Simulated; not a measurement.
**SiAsH₄ (doublet): PBE, r2SCAN, PBE0, B3LYP, wB97M-V over vertical spin and charge gaps and displaced geometries, cc-pVDZ**

How well do these functionals follow the top wave-function level for SiAsH₄ (doublet) over vertical spin and charge gaps and displaced geometries?

Program: an electronic-structure code, Gaussian basis. Level of theory: cc-pVDZ, all electrons in the functionals. These are calculated values, not measurements.

To be run: PBE, r2SCAN, PBE0, B3LYP, wB97M-V, at charge 0, doublet; charge 0, quartet; charge 1, singlet; charge 1, triplet; displaced geometry v1; displaced geometry v2.

23 further runs of the same task are left out: 1 for a known fault of the program, 8 that didn't finish, 14 set aside as unsound or not needed.

## (1) What is computed

The geometry is a PBE0/def2-TZVP stationary point (not a proven minimum). No spin-orbit coupling is included. The filled d shell of As may be among the frozen orbitals whatever the setting's name suggests; the logs give the count.

6 atoms, charge 0, spin multiplicity 2.

Atoms are counted from 1 here; the program's logs count them from 0.

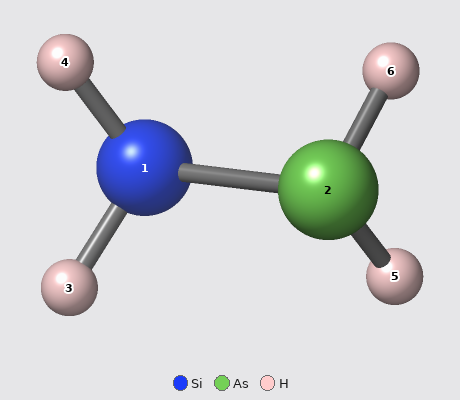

The geometry (silicon blue, arsenic green, hydrogen pink); atoms are numbered from 1 in the order of the file.

No dispersion term is added; wB97M-V holds VV10 nonlocal correlation. B3LYP takes the VWN-RPA correlation.

The geometry shown and the zero of energy belong to the point charge 0, doublet. The yardstick, UCCSDT(Q), and other wave-function levels (R restricted, U unrestricted, valence and pair active spaces) come from earlier runs.

## (2) PBE, charge 0, doublet

in.yaml reads:

```yaml
crystal:
  periodic: [false, false, false]
  atoms:
    - {symbol: Si, position_ang: [-0.124629, 0.000001, 1.681959]}
    - {symbol: As, position_ang: [0.057778, 0.000000, -0.667422]}
    - {symbol: H, position_ang: [0.561776, -1.209969, 2.222531]}
    - {symbol: H, position_ang: [0.561775, 1.209971, 2.222530]}
    - {symbol: H, position_ang: [-0.972792, -1.104005, -0.850585]}
    - {symbol: H, position_ang: [-0.972793, 1.104003, -0.850586]}
basis:
  gaussian: {orbitals: cc-pVDZ}
magnetization: {spin_polarized: true, initial_magnetization: 1}
hamiltonian: {xc: {name: PBE}}
output: {orbitals: {seedname: orbitals}}
```

The run is started by

```bash
dft run in.yaml --threads 1 --pin off --events-out ev --progress --plain --max-ram 2393MiB
```

Log (excerpt; [...] marks lines left out):

```text
Functional definition: PBE
  name "PBE"
  cite "Perdew, Burke & Ernzerhof, Phys. Rev. Lett. 77, 3865 (1996) doi:10.1103/PhysRevLett.77.3865"
  parent pbe
[...]
837 factors; their error is unknown
[...]
mean field -68768.46430189 eV, -2527.1944501553 hartree, gradient 1.2e-5 eV, S^2 0.752348; 0 other end points of the search recorded, 0 dependent functions left out
reference -68768.46433372 eV, -2527.1944513250 hartree; 26, 25 occupied and 39, 40 virtual orbitals, 837 factors
Total energy: -68768.46433372 eV, -2527.1944513250 hartree
```

It took 2.2 s on 1 thread of Arm Neoverse V2, shared host.

From the report: ⟨S²⟩ of the determinant 0.752 (pure doublet: 0.75).

## (3) PBE, charge 0, quartet

Changes to in.yaml since step 2:

```diff
@@ -11,3 +11,3 @@
   gaussian: {orbitals: cc-pVDZ}
-magnetization: {spin_polarized: true, initial_magnetization: 1}
+magnetization: {spin_polarized: true, initial_magnetization: 3}
 hamiltonian: {xc: {name: PBE}}
```

Same command.

Log (excerpt; [...] marks lines left out):

```text
Functional definition: PBE
  name "PBE"
  cite "Perdew, Burke & Ernzerhof, Phys. Rev. Lett. 77, 3865 (1996) doi:10.1103/PhysRevLett.77.3865"
  parent pbe
[...]
837 factors; their error is unknown
[...]
mean field -68762.56023521 eV, -2526.9774797067 hartree, gradient 7.1e-6 eV, S^2 3.755586; 13 other end points of the search recorded, 0 dependent functions left out
reference -68762.56026986 eV, -2526.9774809801 hartree; 27, 24 occupied and 38, 41 virtual orbitals, 837 factors
Total energy: -68762.56026986 eV, -2526.9774809801 hartree
```

It took 22 s on 1 thread of Arm Neoverse V2, shared host.

From the report: ⟨S²⟩ of the determinant 3.756 (pure quartet: 3.75).

From charge 0, doublet: +569.7 kJ/mol.

## (4) PBE, charge 1, singlet

Changes to in.yaml since step 3:

```diff
@@ -11,3 +11,4 @@
   gaussian: {orbitals: cc-pVDZ}
-magnetization: {spin_polarized: true, initial_magnetization: 3}
+total_charge: 1
+magnetization: {spin_polarized: true, initial_magnetization: 0}
 hamiltonian: {xc: {name: PBE}}
```

Launched as before.

Log (excerpt; [...] marks lines left out):

```text
Functional definition: PBE
  name "PBE"
  cite "Perdew, Burke & Ernzerhof, Phys. Rev. Lett. 77, 3865 (1996) doi:10.1103/PhysRevLett.77.3865"
  parent pbe
[...]
837 factors; their error is unknown
[...]
mean field -68760.57498026 eV, -2526.9045229328 hartree, gradient 2.0e-5 eV, S^2 0.000000; 1 other end points of the search recorded, 0 dependent functions left out
reference -68760.57501112 eV, -2526.9045240668 hartree; 25, 25 occupied and 40, 40 virtual orbitals, 837 factors
Total energy: -68760.57501112 eV, -2526.9045240668 hartree
```

It took 2.6 s on 1 thread of Arm Neoverse V2, shared host.

From the report: ⟨S²⟩ of the determinant 0.000 (pure singlet: 0.00).

From charge 0, doublet: +761.2 kJ/mol.

## (5) PBE, charge 1, triplet

Changes to in.yaml since step 4:

```diff
@@ -12,3 +12,3 @@
 total_charge: 1
-magnetization: {spin_polarized: true, initial_magnetization: 0}
+magnetization: {spin_polarized: true, initial_magnetization: 2}
 hamiltonian: {xc: {name: PBE}}
```

Same command.

Log (excerpt; [...] marks lines left out):

```text
Functional definition: PBE
  name "PBE"
  cite "Perdew, Burke & Ernzerhof, Phys. Rev. Lett. 77, 3865 (1996) doi:10.1103/PhysRevLett.77.3865"
  parent pbe
[...]
837 factors; their error is unknown
[...]
mean field -68758.65213795 eV, -2526.8338597814 hartree, gradient 4.3e-5 eV, S^2 2.003818; 3 other end points of the search recorded, 0 dependent functions left out
reference -68758.65217119 eV, -2526.8338610030 hartree; 26, 24 occupied and 39, 41 virtual orbitals, 837 factors
Total energy: -68758.65217119 eV, -2526.8338610030 hartree
```

It took 6.5 s on 1 thread of Arm Neoverse V2, shared host.

From the report: ⟨S²⟩ of the determinant 2.004 (pure triplet: 2.00).

From charge 0, doublet: +946.7 kJ/mol.

## (6) PBE, displaced geometry v1

in.yaml reads:

```yaml
crystal:
  periodic: [false, false, false]
  atoms:
    - {symbol: Si, position_ang: [-0.122719, 0.011265, 1.691568]}
    - {symbol: As, position_ang: [0.058855, -0.004877, -0.668966]}
    - {symbol: H, position_ang: [0.610817, -1.155536, 2.178374]}
    - {symbol: H, position_ang: [0.508039, 1.201590, 2.208175]}
    - {symbol: H, position_ang: [-1.068913, -1.096207, -0.916429]}
    - {symbol: H, position_ang: [-1.005203, 1.098782, -0.879246]}
basis:
  gaussian: {orbitals: cc-pVDZ}
magnetization: {spin_polarized: true, initial_magnetization: 1}
hamiltonian: {xc: {name: PBE}}
output: {orbitals: {seedname: orbitals}}
```

Same command.

Log (excerpt; [...] marks lines left out):

```text
Functional definition: PBE
  name "PBE"
  cite "Perdew, Burke & Ernzerhof, Phys. Rev. Lett. 77, 3865 (1996) doi:10.1103/PhysRevLett.77.3865"
  parent pbe
[...]
837 factors; their error is unknown
[...]
mean field -68768.38123433 eV, -2527.1913974788 hartree, gradient 9.2e-6 eV, S^2 0.752364; 0 other end points of the search recorded, 0 dependent functions left out
reference -68768.38126630 eV, -2527.1913986535 hartree; 26, 25 occupied and 39, 40 virtual orbitals, 837 factors
Total energy: -68768.38126630 eV, -2527.1913986535 hartree
```

Run time: 2.3 s. Hardware: 1 thread of Arm Neoverse V2, shared host.

From the report: ⟨S²⟩ of the determinant 0.752 (pure doublet: 0.75).

From charge 0, doublet: +8.0 kJ/mol.

## (7) PBE, displaced geometry v2

in.yaml reads:

```yaml
crystal:
  periodic: [false, false, false]
  atoms:
    - {symbol: Si, position_ang: [-0.007566, -0.003224, 1.674960]}
    - {symbol: As, position_ang: [0.009967, 0.005149, -0.662827]}
    - {symbol: H, position_ang: [0.590586, -1.237243, 2.218945]}
    - {symbol: H, position_ang: [0.673693, 1.127427, 2.237158]}
    - {symbol: H, position_ang: [-0.963933, -1.205682, -0.938840]}
    - {symbol: H, position_ang: [-0.830404, 1.022589, -0.919875]}
basis:
  gaussian: {orbitals: cc-pVDZ}
magnetization: {spin_polarized: true, initial_magnetization: 1}
hamiltonian: {xc: {name: PBE}}
output: {orbitals: {seedname: orbitals}}
```

The command is unchanged.

Log (excerpt; [...] marks lines left out):

```text
Functional definition: PBE
  name "PBE"
  cite "Perdew, Burke & Ernzerhof, Phys. Rev. Lett. 77, 3865 (1996) doi:10.1103/PhysRevLett.77.3865"
  parent pbe
[...]
837 factors; their error is unknown
[...]
mean field -68767.87814365 eV, -2527.1729092372 hartree, gradient 3.9e-5 eV, S^2 0.752551; 0 other end points of the search recorded, 0 dependent functions left out
reference -68767.87817506 eV, -2527.1729103915 hartree; 26, 25 occupied and 39, 40 virtual orbitals, 837 factors
Total energy: -68767.87817506 eV, -2527.1729103915 hartree
```

Wall time 2.3 s (1 thread of Arm Neoverse V2, shared host).

From the report: ⟨S²⟩ of the determinant 0.753 (pure doublet: 0.75).

From charge 0, doublet: +56.6 kJ/mol.

## (8) r2SCAN, charge 0, doublet

in.yaml reads:

```yaml
crystal:
  periodic: [false, false, false]
  atoms:
    - {symbol: Si, position_ang: [-0.124629, 0.000001, 1.681959]}
    - {symbol: As, position_ang: [0.057778, 0.000000, -0.667422]}
    - {symbol: H, position_ang: [0.561776, -1.209969, 2.222531]}
    - {symbol: H, position_ang: [0.561775, 1.209971, 2.222530]}
    - {symbol: H, position_ang: [-0.972792, -1.104005, -0.850585]}
    - {symbol: H, position_ang: [-0.972793, 1.104003, -0.850586]}
basis:
  gaussian: {orbitals: cc-pVDZ}
magnetization: {spin_polarized: true, initial_magnetization: 1}
hamiltonian: {xc: {name: r2SCAN}}
```

The command is unchanged.

Log (excerpt; [...] marks lines left out):

```text
Functional definition: r2SCAN
  name "r2SCAN"
  cite "Furness, Kaplan, Ning, Perdew & Sun, J. Phys. Chem. Lett. 11, 8208 (2020) doi:10.1021/acs.jpclett.0c02405"
  cite "Furness, Kaplan, Ning, Perdew & Sun, J. Phys. Chem. Lett. 11, 9248 (2020) doi:10.1021/acs.jpclett.0c03077"
  parent r2scan
[...]
837 factors; their error is unknown
[...]
mean field -68780.90398315 eV, -2527.6516000097 hartree, gradient 3.2e-5 eV, S^2 0.754566; 0 other end points of the search recorded, 0 dependent functions left out
reference -68780.90399352 eV, -2527.6516003907 hartree; 26, 25 occupied and 39, 40 virtual orbitals, 837 factors
Total energy: -68780.90399352 eV, -2527.6516003907 hartree
```

It took 6.5 s on 1 thread of Arm Neoverse V2, shared host.

From the report: ⟨S²⟩ of the determinant 0.755 (pure doublet: 0.75).

## (9) r2SCAN, charge 0, quartet

Changes to in.yaml since step 8:

```diff
@@ -11,3 +11,3 @@
   gaussian: {orbitals: cc-pVDZ}
-magnetization: {spin_polarized: true, initial_magnetization: 1}
+magnetization: {spin_polarized: true, initial_magnetization: 3}
 hamiltonian: {xc: {name: r2SCAN}}
```

The command is unchanged.

Log (excerpt; [...] marks lines left out):

```text
Functional definition: r2SCAN
  name "r2SCAN"
  cite "Furness, Kaplan, Ning, Perdew & Sun, J. Phys. Chem. Lett. 11, 8208 (2020) doi:10.1021/acs.jpclett.0c02405"
  cite "Furness, Kaplan, Ning, Perdew & Sun, J. Phys. Chem. Lett. 11, 9248 (2020) doi:10.1021/acs.jpclett.0c03077"
  parent r2scan
[...]
837 factors; their error is unknown
[...]
mean field -68774.97100465 eV, -2527.4335670711 hartree, gradient 1.6e-6 eV, S^2 3.760490; 12 other end points of the search recorded, 0 dependent functions left out
reference -68774.97101573 eV, -2527.4335674783 hartree; 27, 24 occupied and 38, 41 virtual orbitals, 837 factors
Total energy: -68774.97101573 eV, -2527.4335674783 hartree
```

It took 62 s on 1 thread of Arm Neoverse V2, shared host.

From the report: ⟨S²⟩ of the determinant 3.760 (pure quartet: 3.75).

From charge 0, doublet: +572.4 kJ/mol.

## (10) r2SCAN, charge 1, singlet

Changes to in.yaml since step 9:

```diff
@@ -11,3 +11,4 @@
   gaussian: {orbitals: cc-pVDZ}
-magnetization: {spin_polarized: true, initial_magnetization: 3}
+total_charge: 1
+magnetization: {spin_polarized: true, initial_magnetization: 0}
 hamiltonian: {xc: {name: r2SCAN}}
```

Same command.

Log (excerpt; [...] marks lines left out):

```text
Functional definition: r2SCAN
  name "r2SCAN"
  cite "Furness, Kaplan, Ning, Perdew & Sun, J. Phys. Chem. Lett. 11, 8208 (2020) doi:10.1021/acs.jpclett.0c02405"
  cite "Furness, Kaplan, Ning, Perdew & Sun, J. Phys. Chem. Lett. 11, 9248 (2020) doi:10.1021/acs.jpclett.0c03077"
  parent r2scan
[...]
837 factors; their error is unknown
[...]
mean field -68772.77486799 eV, -2527.3528605377 hartree, gradient 5.6e-6 eV, S^2 0.000000; 1 other end points of the search recorded, 0 dependent functions left out
reference -68772.77487840 eV, -2527.3528609200 hartree; 25, 25 occupied and 40, 40 virtual orbitals, 837 factors
Total energy: -68772.77487840 eV, -2527.3528609200 hartree
```

Wall time 9 s (1 thread of Arm Neoverse V2, shared host).

From the report: ⟨S²⟩ of the determinant 0.000 (pure singlet: 0.00).

From charge 0, doublet: +784.3 kJ/mol.

## (11) r2SCAN, charge 1, triplet

Changes to in.yaml since step 10:

```diff
@@ -12,3 +12,4 @@
 total_charge: 1
-magnetization: {spin_polarized: true, initial_magnetization: 0}
+magnetization: {spin_polarized: true, initial_magnetization: 2}
 hamiltonian: {xc: {name: r2SCAN}}
+output: {forces: true}
```

Launched as before.

Log:

```text
Functional definition: r2SCAN
  name "r2SCAN"
  cite "Furness, Kaplan, Ning, Perdew & Sun, J. Phys. Chem. Lett. 11, 8208 (2020) doi:10.1021/acs.jpclett.0c02405"
  cite "Furness, Kaplan, Ning, Perdew & Sun, J. Phys. Chem. Lett. 11, 9248 (2020) doi:10.1021/acs.jpclett.0c03077"
  parent r2scan
  parameter k0 = 0.174
  parameter k1 = 0.065
  parameter a1 = 4.9479
  exchange = r2scan_x(k0 = k0, k1 = k1, a1 = a1)
  correlation = r2scan_c
837 factors; their error is unknown
mean field evaluation 1: about -68769.8887 eV, gradient 1.1e1 eV
mean field evaluation 2: about -68769.9249 eV, gradient 1.1e1 eV
mean field evaluation 4: about -68771.0509 eV, gradient 7.5e-1 eV
mean field evaluation 8: about -68771.0365 eV, gradient 9.5e-2 eV
mean field evaluation 16: about -68771.0366 eV, gradient 6.5e-5 eV
mean field evaluation 32: about -68769.3124 eV, gradient 8.3e-1 eV
mean field -68771.03657201 eV, -2527.2889793384 hartree, gradient 1.4e-5 eV, S^2 2.007265; 3 other end points of the search recorded, 0 dependent functions left out
the calculation of the forces begins
reference -68771.03658279 eV, -2527.2889797348 hartree; 26, 24 occupied and 39, 41 virtual orbitals, 837 factors
Total energy: -68771.03658279 eV, -2527.2889797348 hartree
Atom 0 at    -0.124629     0.000001     1.681959 Å, force     0.640395     0.000001     2.107273 eV/Å
Atom 1 at     0.057778     0.000000    -0.667422 Å, force    -0.922784    -0.000001    -0.374462 eV/Å
Atom 2 at     0.561776    -1.209969     2.222531 Å, force    -0.166026    -0.367542    -0.315734 eV/Å
Atom 3 at     0.561775     1.209971     2.222530 Å, force    -0.166027     0.367542    -0.315734 eV/Å
Atom 4 at    -0.972792    -1.104005    -0.850585 Å, force     0.307221    -0.162999    -0.550671 eV/Å
Atom 5 at    -0.972793     1.104003    -0.850586 Å, force     0.307221     0.162999    -0.550671 eV/Å
Dipole moment:    -0.096203     0.000000     0.119547 e Å
```

Run time: 18 s. Hardware: 1 thread of Arm Neoverse V2, shared host.

From the report: ⟨S²⟩ of the determinant 2.007 (pure triplet: 2.00).

From charge 0, doublet: +952.1 kJ/mol.

## (12) r2SCAN, displaced geometry v1

in.yaml reads:

```yaml
crystal:
  periodic: [false, false, false]
  atoms:
    - {symbol: Si, position_ang: [-0.122719, 0.011265, 1.691568]}
    - {symbol: As, position_ang: [0.058855, -0.004877, -0.668966]}
    - {symbol: H, position_ang: [0.610817, -1.155536, 2.178374]}
    - {symbol: H, position_ang: [0.508039, 1.201590, 2.208175]}
    - {symbol: H, position_ang: [-1.068913, -1.096207, -0.916429]}
    - {symbol: H, position_ang: [-1.005203, 1.098782, -0.879246]}
basis:
  gaussian: {orbitals: cc-pVDZ}
magnetization: {spin_polarized: true, initial_magnetization: 1}
hamiltonian: {xc: {name: r2SCAN}}
```

Same command.

Log (excerpt; [...] marks lines left out):

```text
Functional definition: r2SCAN
  name "r2SCAN"
  cite "Furness, Kaplan, Ning, Perdew & Sun, J. Phys. Chem. Lett. 11, 8208 (2020) doi:10.1021/acs.jpclett.0c02405"
  cite "Furness, Kaplan, Ning, Perdew & Sun, J. Phys. Chem. Lett. 11, 9248 (2020) doi:10.1021/acs.jpclett.0c03077"
  parent r2scan
[...]
837 factors; their error is unknown
[...]
mean field -68780.80912339 eV, -2527.6481139776 hartree, gradient 9.0e-5 eV, S^2 0.754582; 0 other end points of the search recorded, 0 dependent functions left out
reference -68780.80913379 eV, -2527.6481143598 hartree; 26, 25 occupied and 39, 40 virtual orbitals, 837 factors
Total energy: -68780.80913379 eV, -2527.6481143598 hartree
```

Wall time 5.5 s (1 thread of Arm Neoverse V2, shared host).

From the report: ⟨S²⟩ of the determinant 0.755 (pure doublet: 0.75).

From charge 0, doublet: +9.2 kJ/mol.

## (13) r2SCAN, displaced geometry v2

in.yaml reads:

```yaml
crystal:
  periodic: [false, false, false]
  atoms:
    - {symbol: Si, position_ang: [-0.007566, -0.003224, 1.674960]}
    - {symbol: As, position_ang: [0.009967, 0.005149, -0.662827]}
    - {symbol: H, position_ang: [0.590586, -1.237243, 2.218945]}
    - {symbol: H, position_ang: [0.673693, 1.127427, 2.237158]}
    - {symbol: H, position_ang: [-0.963933, -1.205682, -0.938840]}
    - {symbol: H, position_ang: [-0.830404, 1.022589, -0.919875]}
basis:
  gaussian: {orbitals: cc-pVDZ}
magnetization: {spin_polarized: true, initial_magnetization: 1}
hamiltonian: {xc: {name: r2SCAN}}
output: {forces: true}
```

Same command.

Log:

```text
Functional definition: r2SCAN
  name "r2SCAN"
  cite "Furness, Kaplan, Ning, Perdew & Sun, J. Phys. Chem. Lett. 11, 8208 (2020) doi:10.1021/acs.jpclett.0c02405"
  cite "Furness, Kaplan, Ning, Perdew & Sun, J. Phys. Chem. Lett. 11, 9248 (2020) doi:10.1021/acs.jpclett.0c03077"
  parent r2scan
  parameter k0 = 0.174
  parameter k1 = 0.065
  parameter a1 = 4.9479
  exchange = r2scan_x(k0 = k0, k1 = k1, a1 = a1)
  correlation = r2scan_c
837 factors; their error is unknown
mean field evaluation 1: about -68779.8749 eV, gradient 7.3e0 eV
mean field evaluation 2: about -68780.2775 eV, gradient 3.5e0 eV
mean field evaluation 4: about -68780.3888 eV, gradient 5.2e-1 eV
mean field evaluation 8: about -68780.3704 eV, gradient 7.3e-2 eV
mean field evaluation 16: about -68780.3704 eV, gradient 8.8e-5 eV
mean field -68780.37041153 eV, -2527.6319916141 hartree, gradient 8.8e-5 eV, S^2 0.755194; 0 other end points of the search recorded, 0 dependent functions left out
the calculation of the forces begins
reference -68780.37042184 eV, -2527.6319919933 hartree; 26, 25 occupied and 39, 40 virtual orbitals, 837 factors
Total energy: -68780.37042184 eV, -2527.6319919933 hartree
Atom 0 at    -0.007566    -0.003224     1.674960 Å, force    -1.236052    -0.671046    -0.246809 eV/Å
Atom 1 at     0.009967     0.005149    -0.662827 Å, force     3.189189    -4.388330     0.312279 eV/Å
Atom 2 at     0.590586    -1.237243     2.218945 Å, force     0.248521    -0.417636     0.019101 eV/Å
Atom 3 at     0.673693     1.127427     2.237158 Å, force     0.690000     1.080939     0.345557 eV/Å
Atom 4 at    -0.963933    -1.205682    -0.938840 Å, force     0.384718     0.867046     0.319776 eV/Å
Atom 5 at    -0.830404     1.022589    -0.919875 Å, force    -3.276376     3.529027    -0.749904 eV/Å
Dipole moment:    -0.118441     0.049295    -0.043759 e Å
```

Run time: 7.5 s. Hardware: 1 thread of Arm Neoverse V2, shared host.

From the report: ⟨S²⟩ of the determinant 0.755 (pure doublet: 0.75).

From charge 0, doublet: +51.5 kJ/mol.

## (14) PBE0, charge 0, doublet

in.yaml reads:

```yaml
crystal:
  periodic: [false, false, false]
  atoms:
    - {symbol: Si, position_ang: [-0.124629, 0.000001, 1.681959]}
    - {symbol: As, position_ang: [0.057778, 0.000000, -0.667422]}
    - {symbol: H, position_ang: [0.561776, -1.209969, 2.222531]}
    - {symbol: H, position_ang: [0.561775, 1.209971, 2.222530]}
    - {symbol: H, position_ang: [-0.972792, -1.104005, -0.850585]}
    - {symbol: H, position_ang: [-0.972793, 1.104003, -0.850586]}
basis:
  gaussian: {orbitals: cc-pVDZ}
magnetization: {spin_polarized: true, initial_magnetization: 1}
hamiltonian: {xc: {name: PBE0}}
output: {orbitals: {seedname: orbitals}}
```

The command is unchanged.

Log (excerpt; [...] marks lines left out):

```text
Functional definition: PBE0
  name "PBE0"
  cite "Adamo & Barone, J. Chem. Phys. 110, 6158 (1999) doi:10.1063/1.478522"
  cite "Perdew, Burke & Ernzerhof, Phys. Rev. Lett. 77, 3865 (1996) doi:10.1103/PhysRevLett.77.3865"
  parent pbe
[...]
684 factors; integrals over basis functions are off by at most 1.1e-3 eV
[...]
mean field -68771.17200887 eV, -2527.2939565513 hartree, gradient 6.8e-5 eV, S^2 0.753172; 0 other end points of the search recorded, 0 dependent functions left out
reference -68771.17203279 eV, -2527.2939574305 hartree; 26, 25 occupied and 39, 40 virtual orbitals, 684 factors
Total energy: -68771.17203279 eV, -2527.2939574305 hartree
```

It took 3.3 s on 1 thread of Arm Neoverse V2, shared host.

From the report: ⟨S²⟩ of the determinant 0.753 (pure doublet: 0.75).

## (15) PBE0, charge 0, quartet

Changes to in.yaml since step 14:

```diff
@@ -11,3 +11,3 @@
   gaussian: {orbitals: cc-pVDZ}
-magnetization: {spin_polarized: true, initial_magnetization: 1}
+magnetization: {spin_polarized: true, initial_magnetization: 3}
 hamiltonian: {xc: {name: PBE0}}
```

The command is unchanged.

Log (excerpt; [...] marks lines left out):

```text
Functional definition: PBE0
  name "PBE0"
  cite "Adamo & Barone, J. Chem. Phys. 110, 6158 (1999) doi:10.1063/1.478522"
  cite "Perdew, Burke & Ernzerhof, Phys. Rev. Lett. 77, 3865 (1996) doi:10.1103/PhysRevLett.77.3865"
  parent pbe
[...]
684 factors; integrals over basis functions are off by at most 1.1e-3 eV
[...]
mean field -68765.19977992 eV, -2527.0744811856 hartree, gradient 2.9e-6 eV, S^2 3.757351; 7 other end points of the search recorded, 0 dependent functions left out
reference -68765.19980590 eV, -2527.0744821404 hartree; 27, 24 occupied and 38, 41 virtual orbitals, 684 factors
Total energy: -68765.19980590 eV, -2527.0744821404 hartree
```

Run time: 16 s. Hardware: 1 thread of Arm Neoverse V2, shared host.

From the report: ⟨S²⟩ of the determinant 3.757 (pure quartet: 3.75).

From charge 0, doublet: +576.2 kJ/mol.

(Part 1 of 3 ends here.)
